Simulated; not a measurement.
# SiCl (doublet): SPW92, PBE, BLYP over a scan of the distance Si1–Cl2, 6-31G

Aim: run SiCl (doublet) with these functionals over a scan of the distance Si1–Cl2, and hold them against the top wave-function level at the same points.

Computed with an electronic-structure code, Gaussian basis. Level: 6-31G, all electrons in the functionals.

Plan: SPW92, PBE, BLYP, at 1.621 Å; 1.856 Å; 2.067 Å; 2.287 Å; 2.510 Å; 2.803 Å; 3.338 Å; 3.776 Å; 4.593 Å; 5.675 Å; 7.038 Å.

33 further runs of the same task are left out: 2 for a known fault of the program, 28 that didn't finish, 3 set aside as unsound or not needed. Runs told in other sessions of the task aren't counted.

## Step 1: The system

The geometry derives from a PBE0/def2-TZVP stationary point (not a proven minimum). One bond is set to the value named and the two fragments are kept rigid.

2 atoms, charge 0, spin multiplicity 2.

Atoms are counted from 1 here; the program's logs count them from 0.

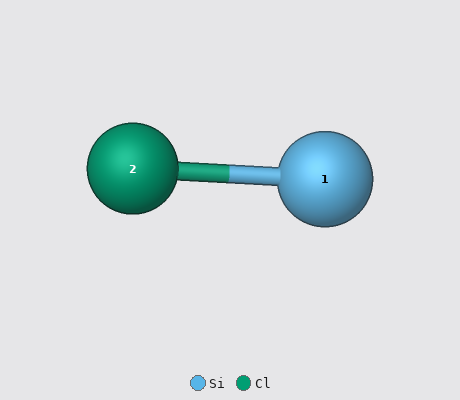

The structure; silicon blue, chlorine teal; atoms are numbered from 1 in the order of the file.

No dispersion term is added.

The geometry shown and the zero of energy belong to the point 2.067 Å. The yardstick, FCI, and other wave-function levels (R restricted, U unrestricted, valence and pair active spaces) come from earlier runs.

## Step 2: SPW92, 1.621 Å

The input, in.yaml:

```yaml
crystal:
  periodic: [false, false, false]
  atoms:
    - {symbol: Si, position_ang: [0.000000, 0.000000, 0.000000]}
    - {symbol: Cl, position_ang: [0.000000, 0.000000, 1.621000]}
basis:
  gaussian: {orbitals: 6-31G}
magnetization: {spin_polarized: true, initial_magnetization: 1}
hamiltonian: {xc: {name: SPW92}}
```

Run with:

```bash
dft run in.yaml --threads 1 --pin off --events-out ev --progress --plain --max-ram 2393MiB
```

The log of the run, shortened:

```text
Functional definition: SPW92
  name "SPW92"
  cite "Dirac, Proc. Camb. Phil. Soc. 26, 376 (1930) doi:10.1017/S0305004100016108"
  cite "Slater, Phys. Rev. 81, 385 (1951) doi:10.1103/PhysRev.81.385"
  cite "Perdew & Wang, Phys. Rev. B 45, 13244 (1992) doi:10.1103/PhysRevB.45.13244"
[...]
283 factors; integrals over basis functions are off by at most 8.2e-5 eV
[...]
mean field -20319.97263819 eV, -746.7452210813 hartree, gradient 1.1e-5 eV, S^2 0.750375; 1 other end points of the search recorded, 0 dependent functions left out
reference -20319.97265933 eV, -746.7452218583 hartree; 16, 15 occupied and 10, 11 virtual orbitals, 283 factors
Total energy: -20319.97265933 eV, -746.7452218583 hartree
```

Wall time 0.24 s (1 thread of AMD EPYC 9R45, shared host).

From the report: ⟨S²⟩ of the determinant 0.750 (pure doublet: 0.75).

## Step 3: SPW92, 1.856 Å

Edit in.yaml of step 2 so:

```diff
@@ -4,3 +4,3 @@
     - {symbol: Si, position_ang: [0.000000, 0.000000, 0.000000]}
-    - {symbol: Cl, position_ang: [0.000000, 0.000000, 1.621000]}
+    - {symbol: Cl, position_ang: [0.000000, 0.000000, 1.856000]}
 basis:
```

The command is unchanged.

The log of the run, shortened:

```text
Functional definition: SPW92
  name "SPW92"
  cite "Dirac, Proc. Camb. Phil. Soc. 26, 376 (1930) doi:10.1017/S0305004100016108"
  cite "Slater, Phys. Rev. 81, 385 (1951) doi:10.1103/PhysRev.81.385"
  cite "Perdew & Wang, Phys. Rev. B 45, 13244 (1992) doi:10.1103/PhysRevB.45.13244"
[...]
280 factors; integrals over basis functions are off by at most 1.0e-4 eV
[...]
mean field -20324.02737546 eV, -746.8942299275 hartree, gradient 8.3e-5 eV, S^2 0.750579; 1 other end points of the search recorded, 0 dependent functions left out
reference -20324.02739725 eV, -746.8942307286 hartree; 16, 15 occupied and 10, 11 virtual orbitals, 280 factors
Total energy: -20324.02739725 eV, -746.8942307286 hartree
```

It took 0.27 s on 1 thread of AMD EPYC 9R45, shared host.

From the report: ⟨S²⟩ of the determinant 0.751 (pure doublet: 0.75).

## Step 4: SPW92, 2.067 Å

Edit in.yaml of step 3 so:

```diff
@@ -4,3 +4,3 @@
     - {symbol: Si, position_ang: [0.000000, 0.000000, 0.000000]}
-    - {symbol: Cl, position_ang: [0.000000, 0.000000, 1.856000]}
+    - {symbol: Cl, position_ang: [0.000000, 0.000000, 2.067100]}
 basis:
```

Same command.

The log of the run, shortened:

```text
Functional definition: SPW92
  name "SPW92"
  cite "Dirac, Proc. Camb. Phil. Soc. 26, 376 (1930) doi:10.1017/S0305004100016108"
  cite "Slater, Phys. Rev. 81, 385 (1951) doi:10.1103/PhysRev.81.385"
  cite "Perdew & Wang, Phys. Rev. B 45, 13244 (1992) doi:10.1103/PhysRevB.45.13244"
[...]
280 factors; integrals over basis functions are off by at most 1.1e-4 eV
[...]
mean field -20325.17066100 eV, -746.9362448964 hartree, gradient 5.8e-5 eV, S^2 0.750908; 1 other end points of the search recorded, 0 dependent functions left out
reference -20325.17068315 eV, -746.9362457102 hartree; 16, 15 occupied and 10, 11 virtual orbitals, 280 factors
Total energy: -20325.17068315 eV, -746.9362457102 hartree
```

Run time: 0.27 s. Hardware: 1 thread of AMD EPYC 9R45, shared host.

From the report: ⟨S²⟩ of the determinant 0.751 (pure doublet: 0.75).

## Step 5: SPW92, 2.287 Å

Edit in.yaml of step 4 so:

```diff
@@ -4,3 +4,3 @@
     - {symbol: Si, position_ang: [0.000000, 0.000000, 0.000000]}
-    - {symbol: Cl, position_ang: [0.000000, 0.000000, 2.067100]}
+    - {symbol: Cl, position_ang: [0.000000, 0.000000, 2.287000]}
 basis:
```

Same command.

The log of the run, shortened:

```text
Functional definition: SPW92
  name "SPW92"
  cite "Dirac, Proc. Camb. Phil. Soc. 26, 376 (1930) doi:10.1017/S0305004100016108"
  cite "Slater, Phys. Rev. 81, 385 (1951) doi:10.1103/PhysRev.81.385"
  cite "Perdew & Wang, Phys. Rev. B 45, 13244 (1992) doi:10.1103/PhysRevB.45.13244"
[...]
280 factors; integrals over basis functions are off by at most 1.2e-4 eV
[...]
mean field -20325.29402020 eV, -746.9407782633 hartree, gradient 8.4e-5 eV, S^2 0.751610; 1 other end points of the search recorded, 0 dependent functions left out
reference -20325.29404297 eV, -746.9407790999 hartree; 16, 15 occupied and 10, 11 virtual orbitals, 280 factors
Total energy: -20325.29404297 eV, -746.9407790999 hartree
```

Wall time 0.27 s (1 thread of AMD EPYC 9R45, shared host).

From the report: ⟨S²⟩ of the determinant 0.752 (pure doublet: 0.75).

From 2.067 Å: -11.9 kJ/mol.

## Step 6: SPW92, 2.510 Å

Edit in.yaml of step 5 so:

```diff
@@ -4,3 +4,3 @@
     - {symbol: Si, position_ang: [0.000000, 0.000000, 0.000000]}
-    - {symbol: Cl, position_ang: [0.000000, 0.000000, 2.287000]}
+    - {symbol: Cl, position_ang: [0.000000, 0.000000, 2.510000]}
 basis:
```

Launched as before.

The log of the run, shortened:

```text
Functional definition: SPW92
  name "SPW92"
  cite "Dirac, Proc. Camb. Phil. Soc. 26, 376 (1930) doi:10.1017/S0305004100016108"
  cite "Slater, Phys. Rev. 81, 385 (1951) doi:10.1103/PhysRev.81.385"
  cite "Perdew & Wang, Phys. Rev. B 45, 13244 (1992) doi:10.1103/PhysRevB.45.13244"
[...]
280 factors; integrals over basis functions are off by at most 1.2e-4 eV
[...]
mean field -20324.95238127 eV, -746.9282232642 hartree, gradient 1.8e-5 eV, S^2 0.753171; 8 other end points of the search recorded, 0 dependent functions left out
reference -20324.95240444 eV, -746.9282241158 hartree; 16, 15 occupied and 10, 11 virtual orbitals, 280 factors
Total energy: -20324.95240444 eV, -746.9282241158 hartree
```

Wall time 0.51 s (1 thread of AMD EPYC 9R45, shared host).

From the report: ⟨S²⟩ of the determinant 0.753 (pure doublet: 0.75).

From 2.067 Å: +21.1 kJ/mol.

## Step 7: SPW92, 2.803 Å

Edit in.yaml of step 6 so:

```diff
@@ -4,3 +4,3 @@
     - {symbol: Si, position_ang: [0.000000, 0.000000, 0.000000]}
-    - {symbol: Cl, position_ang: [0.000000, 0.000000, 2.510000]}
+    - {symbol: Cl, position_ang: [0.000000, 0.000000, 2.803000]}
 basis:
```

Same command.

The log of the run, shortened:

```text
Functional definition: SPW92
  name "SPW92"
  cite "Dirac, Proc. Camb. Phil. Soc. 26, 376 (1930) doi:10.1017/S0305004100016108"
  cite "Slater, Phys. Rev. 81, 385 (1951) doi:10.1103/PhysRev.81.385"
  cite "Perdew & Wang, Phys. Rev. B 45, 13244 (1992) doi:10.1103/PhysRevB.45.13244"
[...]
280 factors; integrals over basis functions are off by at most 1.4e-4 eV
[...]
mean field -20324.27903274 eV, -746.9034781622 hartree, gradient 1.4e-5 eV, S^2 0.758872; 7 other end points of the search recorded, 0 dependent functions left out
reference -20324.27905636 eV, -746.9034790300 hartree; 16, 15 occupied and 10, 11 virtual orbitals, 280 factors
Total energy: -20324.27905636 eV, -746.9034790300 hartree
```

Run time: 0.6 s. Hardware: 1 thread of AMD EPYC 9R45, shared host.

From the report: ⟨S²⟩ of the determinant 0.759 (pure doublet: 0.75).

From 2.067 Å: +86.0 kJ/mol.

## Step 8: SPW92, 3.338 Å

Edit in.yaml of step 7 so:

```diff
@@ -4,3 +4,3 @@
     - {symbol: Si, position_ang: [0.000000, 0.000000, 0.000000]}
-    - {symbol: Cl, position_ang: [0.000000, 0.000000, 2.803000]}
+    - {symbol: Cl, position_ang: [0.000000, 0.000000, 3.338000]}
 basis:
```

The command is unchanged.

The log of the run, shortened:

```text
Functional definition: SPW92
  name "SPW92"
  cite "Dirac, Proc. Camb. Phil. Soc. 26, 376 (1930) doi:10.1017/S0305004100016108"
  cite "Slater, Phys. Rev. 81, 385 (1951) doi:10.1103/PhysRev.81.385"
  cite "Perdew & Wang, Phys. Rev. B 45, 13244 (1992) doi:10.1103/PhysRevB.45.13244"
[...]
280 factors; integrals over basis functions are off by at most 1.6e-4 eV
[...]
mean field -20323.12514270 eV, -746.8610734853 hartree, gradient 1.3e-5 eV, S^2 0.838243; 10 other end points of the search recorded, 0 dependent functions left out
reference -20323.12516767 eV, -746.8610744027 hartree; 16, 15 occupied and 10, 11 virtual orbitals, 280 factors
Total energy: -20323.12516767 eV, -746.8610744027 hartree
```

It took 0.96 s on 1 thread of AMD EPYC 9R45, shared host.

From the report: ⟨S²⟩ of the determinant 0.838 (pure doublet: 0.75).

From 2.067 Å: +197.4 kJ/mol.

## Step 9: SPW92, 3.776 Å

Edit in.yaml of step 8 so:

```diff
@@ -4,3 +4,3 @@
     - {symbol: Si, position_ang: [0.000000, 0.000000, 0.000000]}
-    - {symbol: Cl, position_ang: [0.000000, 0.000000, 3.338000]}
+    - {symbol: Cl, position_ang: [0.000000, 0.000000, 3.776000]}
 basis:
```

Launched as before.

The log of the run, shortened:

```text
Functional definition: SPW92
  name "SPW92"
  cite "Dirac, Proc. Camb. Phil. Soc. 26, 376 (1930) doi:10.1017/S0305004100016108"
  cite "Slater, Phys. Rev. 81, 385 (1951) doi:10.1103/PhysRev.81.385"
  cite "Perdew & Wang, Phys. Rev. B 45, 13244 (1992) doi:10.1103/PhysRevB.45.13244"
[...]
280 factors; integrals over basis functions are off by at most 1.9e-4 eV
[...]
mean field -20322.49087572 eV, -746.8377646035 hartree, gradient 7.3e-6 eV, S^2 1.032159; 11 other end points of the search recorded, 0 dependent functions left out
reference -20322.49090127 eV, -746.8377655428 hartree; 16, 15 occupied and 10, 11 virtual orbitals, 280 factors
Total energy: -20322.49090127 eV, -746.8377655428 hartree
```

Run time: 0.78 s. Hardware: 1 thread of AMD EPYC 9R45, shared host.

From the report: ⟨S²⟩ of the determinant 1.032 (pure doublet: 0.75).

From 2.067 Å: +258.6 kJ/mol.

## Step 10: SPW92, 4.593 Å

Edit in.yaml of step 9 so:

```diff
@@ -4,3 +4,3 @@
     - {symbol: Si, position_ang: [0.000000, 0.000000, 0.000000]}
-    - {symbol: Cl, position_ang: [0.000000, 0.000000, 3.776000]}
+    - {symbol: Cl, position_ang: [0.000000, 0.000000, 4.593000]}
 basis:
```

The command is unchanged.

The log of the run, shortened:

```text
Functional definition: SPW92
  name "SPW92"
  cite "Dirac, Proc. Camb. Phil. Soc. 26, 376 (1930) doi:10.1017/S0305004100016108"
  cite "Slater, Phys. Rev. 81, 385 (1951) doi:10.1103/PhysRev.81.385"
  cite "Perdew & Wang, Phys. Rev. B 45, 13244 (1992) doi:10.1103/PhysRevB.45.13244"
[...]
280 factors; integrals over basis functions are off by at most 4.4e-4 eV
[...]
mean field -20321.90456173 eV, -746.8162179618 hartree, gradient 8.0e-6 eV, S^2 1.293326; 17 other end points of the search recorded, 0 dependent functions left out
reference -20321.90458799 eV, -746.8162189269 hartree; 16, 15 occupied and 10, 11 virtual orbitals, 280 factors
Total energy: -20321.90458799 eV, -746.8162189269 hartree
```

Run time: 1.4 s. Hardware: 1 thread of AMD EPYC 9R45, shared host.

From the report: ⟨S²⟩ of the determinant 1.293 (pure doublet: 0.75). The determinant of SPW92 (⟨S²⟩ 1.29) is far from a pure spin state, so its energy mixes those of several spin states; that is harmless only where they are near-degenerate.

From 2.067 Å: +315.1 kJ/mol.

## Step 11: SPW92, 5.675 Å

Edit in.yaml of step 10 so:

```diff
@@ -4,3 +4,3 @@
     - {symbol: Si, position_ang: [0.000000, 0.000000, 0.000000]}
-    - {symbol: Cl, position_ang: [0.000000, 0.000000, 4.593000]}
+    - {symbol: Cl, position_ang: [0.000000, 0.000000, 5.675000]}
 basis:
```

Same command.

The log of the run, shortened:

```text
Functional definition: SPW92
  name "SPW92"
  cite "Dirac, Proc. Camb. Phil. Soc. 26, 376 (1930) doi:10.1017/S0305004100016108"
  cite "Slater, Phys. Rev. 81, 385 (1951) doi:10.1103/PhysRev.81.385"
  cite "Perdew & Wang, Phys. Rev. B 45, 13244 (1992) doi:10.1103/PhysRevB.45.13244"
[...]
280 factors; integrals over basis functions are off by at most 2.5e-4 eV
[...]
mean field -20321.64846848 eV, -746.8068067085 hartree, gradient 8.0e-7 eV, S^2 1.421045; 16 other end points of the search recorded, 0 dependent functions left out
reference -20321.64849720 eV, -746.8068077641 hartree; 16, 15 occupied and 10, 11 virtual orbitals, 280 factors
Total energy: -20321.64849720 eV, -746.8068077641 hartree
```

Wall time 1.5 s (1 thread of AMD EPYC 9R45, shared host).

From the report: ⟨S²⟩ of the determinant 1.421 (pure doublet: 0.75). The determinant of SPW92 (⟨S²⟩ 1.42) is far from a pure spin state, so its energy mixes those of several spin states; that is harmless only where they are near-degenerate.

From 2.067 Å: +339.8 kJ/mol.

## Step 12: SPW92, 7.038 Å

Edit in.yaml of step 11 so:

```diff
@@ -4,3 +4,3 @@
     - {symbol: Si, position_ang: [0.000000, 0.000000, 0.000000]}
-    - {symbol: Cl, position_ang: [0.000000, 0.000000, 5.675000]}
+    - {symbol: Cl, position_ang: [0.000000, 0.000000, 7.038000]}
 basis:
```

Launched as before.

The log of the run, shortened:

```text
Functional definition: SPW92
  name "SPW92"
  cite "Dirac, Proc. Camb. Phil. Soc. 26, 376 (1930) doi:10.1017/S0305004100016108"
  cite "Slater, Phys. Rev. 81, 385 (1951) doi:10.1103/PhysRev.81.385"
  cite "Perdew & Wang, Phys. Rev. B 45, 13244 (1992) doi:10.1103/PhysRevB.45.13244"
[...]
280 factors; integrals over basis functions are off by at most 2.3e-4 eV
[...]
mean field -20321.56101650 eV, -746.8035929075 hartree, gradient 2.2e-6 eV, S^2 1.468775; 22 other end points of the search recorded, 0 dependent functions left out
reference -20321.56104722 eV, -746.8035940365 hartree; 16, 15 occupied and 10, 11 virtual orbitals, 280 factors
Total energy: -20321.56104722 eV, -746.8035940365 hartree
```

It took 3.3 s on 1 thread of AMD EPYC 9R45, shared host.

From the report: ⟨S²⟩ of the determinant 1.469 (pure doublet: 0.75). The determinant of SPW92 (⟨S²⟩ 1.47) is far from a pure spin state, so its energy mixes those of several spin states; that is harmless only where they are near-degenerate.

From 2.067 Å: +348.3 kJ/mol.

## Step 13: PBE, 1.621 Å

The input, in.yaml:

```yaml
crystal:
  periodic: [false, false, false]
  atoms:
    - {symbol: Si, position_ang: [0.000000, 0.000000, 0.000000]}
    - {symbol: Cl, position_ang: [0.000000, 0.000000, 1.621000]}
basis:
  gaussian: {orbitals: 6-31G}
magnetization: {spin_polarized: true, initial_magnetization: 1}
hamiltonian: {xc: {name: PBE}}
output: {orbitals: {seedname: orbitals}}
```

Launched as before.

The log of the run, shortened:

```text
Functional definition: PBE
  name "PBE"
  cite "Perdew, Burke & Ernzerhof, Phys. Rev. Lett. 77, 3865 (1996) doi:10.1103/PhysRevLett.77.3865"
  parent pbe
[...]
283 factors; integrals over basis functions are off by at most 8.2e-5 eV
[...]
mean field -20382.80950342 eV, -749.0544332863 hartree, gradient 8.7e-6 eV, S^2 0.750700; 1 other end points of the search recorded, 0 dependent functions left out
reference -20382.80952753 eV, -749.0544341723 hartree; 16, 15 occupied and 10, 11 virtual orbitals, 283 factors
Total energy: -20382.80952753 eV, -749.0544341723 hartree
```

Wall time 0.33 s (1 thread of AMD EPYC 9R45, shared host).

From the report: ⟨S²⟩ of the determinant 0.751 (pure doublet: 0.75).

## Step 14: PBE, 1.856 Å

Edit in.yaml of step 13 so:

```diff
@@ -4,3 +4,3 @@
     - {symbol: Si, position_ang: [0.000000, 0.000000, 0.000000]}
-    - {symbol: Cl, position_ang: [0.000000, 0.000000, 1.621000]}
+    - {symbol: Cl, position_ang: [0.000000, 0.000000, 1.856000]}
 basis:
```

Launched as before.

The log of the run, shortened:

```text
Functional definition: PBE
  name "PBE"
  cite "Perdew, Burke & Ernzerhof, Phys. Rev. Lett. 77, 3865 (1996) doi:10.1103/PhysRevLett.77.3865"
  parent pbe
[...]
280 factors; integrals over basis functions are off by at most 1.0e-4 eV
[...]
mean field -20387.00130043 eV, -749.2084789849 hartree, gradient 5.8e-5 eV, S^2 0.750923; 1 other end points of the search recorded, 0 dependent functions left out
reference -20387.00132514 eV, -749.2084798932 hartree; 16, 15 occupied and 10, 11 virtual orbitals, 280 factors
Total energy: -20387.00132514 eV, -749.2084798932 hartree
```

Run time: 0.33 s. Hardware: 1 thread of AMD EPYC 9R45, shared host.

From the report: ⟨S²⟩ of the determinant 0.751 (pure doublet: 0.75).

## Step 15: PBE, 2.067 Å

Edit in.yaml of step 14 so:

```diff
@@ -4,3 +4,3 @@
     - {symbol: Si, position_ang: [0.000000, 0.000000, 0.000000]}
-    - {symbol: Cl, position_ang: [0.000000, 0.000000, 1.856000]}
+    - {symbol: Cl, position_ang: [0.000000, 0.000000, 2.067100]}
 basis:
```

The command is unchanged.

The log of the run, shortened:

```text
Functional definition: PBE
  name "PBE"
  cite "Perdew, Burke & Ernzerhof, Phys. Rev. Lett. 77, 3865 (1996) doi:10.1103/PhysRevLett.77.3865"
  parent pbe
[...]
280 factors; integrals over basis functions are off by at most 1.1e-4 eV
[...]
mean field -20388.23165037 eV, -749.2536935115 hartree, gradient 8.6e-5 eV, S^2 0.751206; 1 other end points of the search recorded, 0 dependent functions left out
reference -20388.23167533 eV, -749.2536944285 hartree; 16, 15 occupied and 10, 11 virtual orbitals, 280 factors
Total energy: -20388.23167533 eV, -749.2536944285 hartree
```

It took 0.33 s on 1 thread of AMD EPYC 9R45, shared host.

From the report: ⟨S²⟩ of the determinant 0.751 (pure doublet: 0.75).

## Step 16: PBE, 2.287 Å

Edit in.yaml of step 15 so:

```diff
@@ -4,3 +4,3 @@
     - {symbol: Si, position_ang: [0.000000, 0.000000, 0.000000]}
-    - {symbol: Cl, position_ang: [0.000000, 0.000000, 2.067100]}
+    - {symbol: Cl, position_ang: [0.000000, 0.000000, 2.287000]}
 basis:
```

The command is unchanged.

The log of the run, shortened:

```text
Functional definition: PBE
  name "PBE"
  cite "Perdew, Burke & Ernzerhof, Phys. Rev. Lett. 77, 3865 (1996) doi:10.1103/PhysRevLett.77.3865"
  parent pbe
[...]
280 factors; integrals over basis functions are off by at most 1.2e-4 eV
[...]
mean field -20388.42412557 eV, -749.2607668446 hartree, gradient 2.8e-5 eV, S^2 0.751835; 1 other end points of the search recorded, 0 dependent functions left out
reference -20388.42415110 eV, -749.2607677825 hartree; 16, 15 occupied and 10, 11 virtual orbitals, 280 factors
Total energy: -20388.42415110 eV, -749.2607677825 hartree
```

It took 0.33 s on 1 thread of AMD EPYC 9R45, shared host.

From the report: ⟨S²⟩ of the determinant 0.752 (pure doublet: 0.75).

From 2.067 Å: -18.6 kJ/mol.

## Step 17: PBE, 2.510 Å

Edit in.yaml of step 16 so:

```diff
@@ -4,3 +4,3 @@
     - {symbol: Si, position_ang: [0.000000, 0.000000, 0.000000]}
-    - {symbol: Cl, position_ang: [0.000000, 0.000000, 2.287000]}
+    - {symbol: Cl, position_ang: [0.000000, 0.000000, 2.510000]}
 basis:
```

Launched as before.

The log of the run, shortened:

```text
Functional definition: PBE
  name "PBE"
  cite "Perdew, Burke & Ernzerhof, Phys. Rev. Lett. 77, 3865 (1996) doi:10.1103/PhysRevLett.77.3865"
  parent pbe
[...]
280 factors; integrals over basis functions are off by at most 1.2e-4 eV
[...]
mean field -20388.13867866 eV, -749.2502768640 hartree, gradient 4.8e-6 eV, S^2 0.753402; 4 other end points of the search recorded, 0 dependent functions left out
reference -20388.13870453 eV, -749.2502778147 hartree; 16, 15 occupied and 10, 11 virtual orbitals, 280 factors
Total energy: -20388.13870453 eV, -749.2502778147 hartree
```

It took 0.58 s on 1 thread of AMD EPYC 9R45, shared host.

From the report: ⟨S²⟩ of the determinant 0.753 (pure doublet: 0.75).

From 2.067 Å: +9.0 kJ/mol.

## Step 18: PBE, 2.803 Å

Edit in.yaml of step 17 so:

```diff
@@ -4,3 +4,3 @@
     - {symbol: Si, position_ang: [0.000000, 0.000000, 0.000000]}
-    - {symbol: Cl, position_ang: [0.000000, 0.000000, 2.510000]}
+    - {symbol: Cl, position_ang: [0.000000, 0.000000, 2.803000]}
 basis:
```

Launched as before.

The log of the run, shortened:

```text
Functional definition: PBE
  name "PBE"
  cite "Perdew, Burke & Ernzerhof, Phys. Rev. Lett. 77, 3865 (1996) doi:10.1103/PhysRevLett.77.3865"
  parent pbe
[...]
280 factors; integrals over basis functions are off by at most 1.4e-4 eV
[...]
mean field -20387.52521249 eV, -749.2277323982 hartree, gradient 3.8e-5 eV, S^2 0.759888; 7 other end points of the search recorded, 0 dependent functions left out
reference -20387.52523888 eV, -749.2277333681 hartree; 16, 15 occupied and 10, 11 virtual orbitals, 280 factors
Total energy: -20387.52523888 eV, -749.2277333681 hartree
```

Wall time 0.93 s (1 thread of AMD EPYC 9R45, shared host).

From the report: ⟨S²⟩ of the determinant 0.760 (pure doublet: 0.75).

From 2.067 Å: +68.2 kJ/mol.

## Step 19: PBE, 3.338 Å

Edit in.yaml of step 18 so:

```diff
@@ -4,3 +4,3 @@
     - {symbol: Si, position_ang: [0.000000, 0.000000, 0.000000]}
-    - {symbol: Cl, position_ang: [0.000000, 0.000000, 2.803000]}
+    - {symbol: Cl, position_ang: [0.000000, 0.000000, 3.338000]}
 basis:
```

Launched as before.

The log of the run, shortened:

```text
Functional definition: PBE
  name "PBE"
  cite "Perdew, Burke & Ernzerhof, Phys. Rev. Lett. 77, 3865 (1996) doi:10.1103/PhysRevLett.77.3865"
  parent pbe
[...]
280 factors; integrals over basis functions are off by at most 1.6e-4 eV
[...]
mean field -20386.45692843 eV, -749.1884736830 hartree, gradient 2.4e-5 eV, S^2 0.866753; 13 other end points of the search recorded, 0 dependent functions left out
reference -20386.45695678 eV, -749.1884747250 hartree; 16, 15 occupied and 10, 11 virtual orbitals, 280 factors
Total energy: -20386.45695678 eV, -749.1884747250 hartree
```

It took 1.4 s on 1 thread of AMD EPYC 9R45, shared host.

From the report: ⟨S²⟩ of the determinant 0.867 (pure doublet: 0.75).

From 2.067 Å: +171.2 kJ/mol.

(Part 1 of 2 ends here.)
